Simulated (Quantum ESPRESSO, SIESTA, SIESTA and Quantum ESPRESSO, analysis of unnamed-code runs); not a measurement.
**CaO (Fm-3m):V_Ca, a ladder of methods on one cell (SIESTA and Quantum ESPRESSO)**

Question: at which Fermi levels does V_Ca in CaO (Fm-3m) change its charge, and how much of the answer depends on the basis, the mesh and the program? The model is a cell of 54 host atoms with 1 Ca taken out.

Method: SIESTA numerical-orbital DFT, PBEsol, DZP basis, PseudoDojo 0.4.1 potentials converted to PSML; charged supercells in a uniform background, point-charge correction with alignment at far sites, in SIESTA and Quantum ESPRESSO.

## (1) Starting point

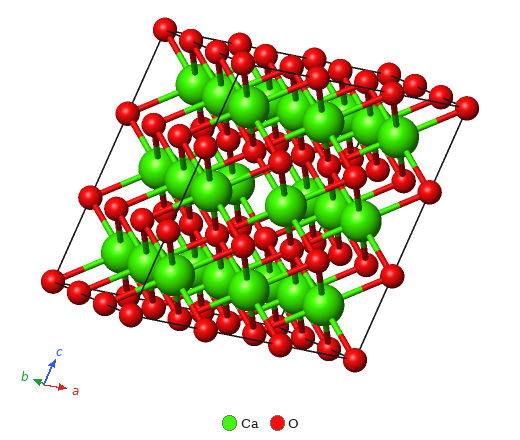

Start, viewed from a free direction; calcium green, oxygen red. Bonds to atoms that aren't drawn are left out. Some periodic images of atoms are drawn too.

The cell holds 53 atoms: 26 Ca and 27 O. Cell: a = 10.382 Å, b = 10.382 Å, c = 10.382 Å, α = 60.0°, β = 60.0°, γ = 60.0°. It derives from CaO (space group Fm-3m). Nearest the centre at fractional (0.667, 0.667, 0.333): O28 at 2.45 Å, O44 at 2.45 Å, O32 at 2.45 Å, O34 at 2.45 Å, O46 at 2.45 Å, O50 at 2.45 Å, Ca47 at 3.46 Å, Ca9 at 3.46 Å.

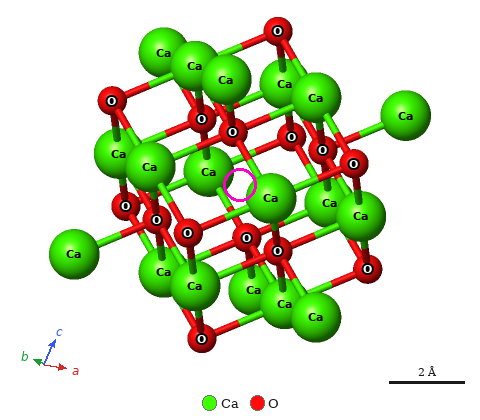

The atoms within 5 Å of the centre. A ring marks the centre wherever it is empty.

Structure file:

```xyz
53
Lattice="0.0006 7.3412 7.3412 7.3412 0.0006 7.3412 7.3412 7.3412 0.0006" Properties=species:S:1:pos:R:3 pbc="T T T"
Ca    0.0000    0.0000    0.0000
O     2.4472    2.4472    2.4472
Ca    2.4471    2.4471    0.0002
O     4.8942    4.8942    2.4474
Ca    4.8941    4.8941    0.0004
O     7.3413    7.3413    2.4476
Ca    2.4471    0.0002    2.4471
O     4.8942    2.4474    4.8942
Ca    4.8941    2.4473    2.4473
O     7.3413    4.8944    4.8944
Ca    7.3412    4.8943    2.4475
O     9.7883    7.3415    4.8946
Ca    4.8941    0.0004    4.8941
O     7.3413    2.4476    7.3413
Ca    7.3412    2.4475    4.8943
O     9.7883    4.8946    7.3415
Ca    9.7882    4.8945    4.8945
O    12.2354    7.3417    7.3417
Ca    0.0002    2.4471    2.4471
O     2.4474    4.8942    4.8942
Ca    2.4473    4.8941    2.4473
O     4.8944    7.3413    4.8944
Ca    4.8943    7.3412    2.4475
O     7.3415    9.7883    4.8946
Ca    2.4473    2.4473    4.8941
O     4.8944    4.8944    7.3413
Ca    4.8943    4.8943    4.8943
O     7.3415    7.3415    7.3415
Ca    7.3414    7.3414    4.8945
O     9.7886    9.7886    7.3417
Ca    4.8943    2.4475    7.3412
O     7.3415    4.8946    9.7883
Ca    7.3414    4.8945    7.3414
O     9.7886    7.3417    9.7886
Ca    9.7884    7.3416    7.3416
O    12.2356    9.7888    9.7888
Ca    0.0004    4.8941    4.8941
O     2.4476    7.3413    7.3413
Ca    2.4475    7.3412    4.8943
O     4.8946    9.7883    7.3415
Ca    4.8945    9.7882    4.8945
O     7.3417   12.2354    7.3417
Ca    2.4475    4.8943    7.3412
O     4.8946    7.3415    9.7883
Ca    4.8945    7.3414    7.3414
O     7.3417    9.7886    9.7886
Ca    7.3416    9.7884    7.3416
O     9.7888   12.2356    9.7888
Ca    4.8945    4.8945    9.7882
O     7.3417    7.3417   12.2354
O     9.7888    9.7888   12.2356
Ca    9.7887    9.7887    9.7887
O    12.2358   12.2358   12.2358
```

Screening for the image-charge correction: ε∞ = 3.84, ε0 = 15.97, from a response run on this crystal (DFPT, PBEsol, Quantum ESPRESSO) at that run's own cell.

The cell's shortest repeat is 10.4 Å.

The primitive cell was relaxed at this level beforehand, to 29.30 Å³.

The defect-free supercell was relaxed beforehand, from displaced atoms: they ended at most 0.00 Å from the sites they started about, so the symmetric structure holds.

## (2) Band edges

Levels are counted from the valence top, which comes from the unit cell, dense mesh; the energy of the host comes from the defect-free supercell at the defects' own k-points, so that the host's part of the sampling error cancels.

File host.fdf:

```
SystemName                      CaO
SystemLabel                     host
NumberOfSpecies                 2
NumberOfAtoms                   2
%block ChemicalSpeciesLabel
  1   20 Ca
  2    8 O
%endblock ChemicalSpeciesLabel
LatticeConstant                 1.0 Ang
%block LatticeVectors
     0.000207000     2.447060000     2.447060000
     2.447060000     0.000207000     2.447060000
     2.447060000     2.447060000     0.000207000
%endblock LatticeVectors
AtomicCoordinatesFormat         Fractional
%block AtomicCoordinatesAndAtomicSpecies
     0.000000000     0.000000000     0.000000000  1
     0.500000102     0.500000102     0.500000102  2
%endblock AtomicCoordinatesAndAtomicSpecies
%block kgrid.MonkhorstPack
   12   0   0  0.00
    0  12   0  0.00
    0   0  12  0.00
%endblock kgrid.MonkhorstPack
XC.Functional                   GGA
XC.Authors                      PBEsol
PAO.BasisSize                   DZP
PAO.EnergyShift                 0.005 Ry
Mesh.Cutoff                     300 Ry
OccupationFunction              FD
ElectronicTemperature           0.01 eV
MaxSCFIterations                150
SCF.MustConverge                true
SCF.Mixer.Method                Pulay
SCF.Mixer.Weight                0.2
SCF.Mixer.History               10
SCF.DM.Tolerance                1.0e-4
SCF.H.Tolerance                 1.0e-3 eV
WriteForces                     true
Charge.Mulliken                 end
```

On the command line:

```sh
$ OMP_NUM_THREADS=1 siesta host.fdf > host.out
```

The log of the run:

```text
Version         : 5.4.2

                           ***********************
                           *  WELCOME TO SIESTA  *
                           ***********************

[...]
reinit: Reading from file host.fdf

reinit: -----------------------------------------------------------------------
reinit: System Name: CaO
reinit: -----------------------------------------------------------------------
reinit: System Label: host
reinit: -----------------------------------------------------------------------

initatom: Reading input for the pseudopotentials and atomic orbitals ----------
Species number:   1 Atomic number:   20 Label: Ca
Species number:   2 Atomic number:    8 Label: O

[... pseudopotential checks and orbital generation ...]

prinput: Basis input

PAO.BasisType split

%block ChemicalSpeciesLabel
    1   20 Ca                      # Species index, atomic number, species label
    2    8 O                       # Species index, atomic number, species label
%endblock ChemicalSpeciesLabel

%block PAO.Basis                 # Define Basis set
# WARNING: This information might be incomplete!
[...]
(Free)E + p*V (eV/cell)    -1501.8775
Target enthalpy (eV/cell)    -1501.8705
[...]
siesta: Final energy (eV):
siesta:  Band Struct. =    -373.855961
siesta:       Kinetic =     659.440275
siesta:       Hartree =     287.069910
siesta:         Exch. =    -288.501662
siesta:         Corr. =     -22.826679
siesta:   Exch.-corr. =    -311.328341
siesta:  Ion-electron =   -1290.908492
siesta:       Ion-ion =    -846.143878
siesta:         Total =   -1501.870526
siesta:         Fermi =      -7.367360
[...]
siesta: Stress tensor (static) (eV/Ang**3):
siesta:     0.000237   -0.000044   -0.000044
siesta:    -0.000044    0.000237   -0.000044
siesta:    -0.000044   -0.000044    0.000237
[...]
siesta: Cell volume =         29.302774 Ang**3
[...]
siesta: Pressure (static):
siesta:                Solid            Molecule  Units
siesta:          -0.00000258         -0.00000258  Ry/Bohr**3
siesta:          -0.00023719         -0.00023697  eV/Ang**3
siesta:          -0.38002496         -0.37967541  kBar
[...]
mulliken: Qtot =       16.000

Mulliken Atomic Populations:
Atom #   charge [q] valence [e]  Species
     1     1.165247    8.834753  Ca
     2    -1.165247    7.165247  O
 Total     0.000000

Job completed
```

Wall time 13 s (1 MPI rank of Arm Neoverse V2, shared host); peak memory 0.18 GiB.

The gap at this level is 3.39 eV.

Test of the sampling: at one point at (¼, ¼, ¼) the host's energy lies 10 meV an atom above its value on the primitive cell's dense mesh, close enough for the relaxations, while formation energies at this sampling may be off by a tenth of an eV or more.

(Part 1 of 6 ends here.)

[Logs are printed without paths, hosts, clocks, repeated set-up lines and the standing remarks that a program may print on its own settings, such as how far it seeks lower states.]

[Hosts, paths, dates, database ids (printed as entryN), source tags and the programs' standing remarks are cut or masked in the printed files.]

[For some hosts the program warned that the k-mesh of the response run may be too coarse for force constants and the static dielectric constant; such warnings are not shown here.]

[Charge tables in the logs are Mulliken or Hirshfeld populations, whose sizes and signs can differ; where basis functions stand at a vacancy, SIESTA counts their charge against the missing atom's valence.]

[In relaxation paths of CP2K, step 0 can be the structure after the first move, since the trajectory file begins there, and the last row can be the final structure solved once more.]

[This study's Quantum ESPRESSO runs used version 7.5.]
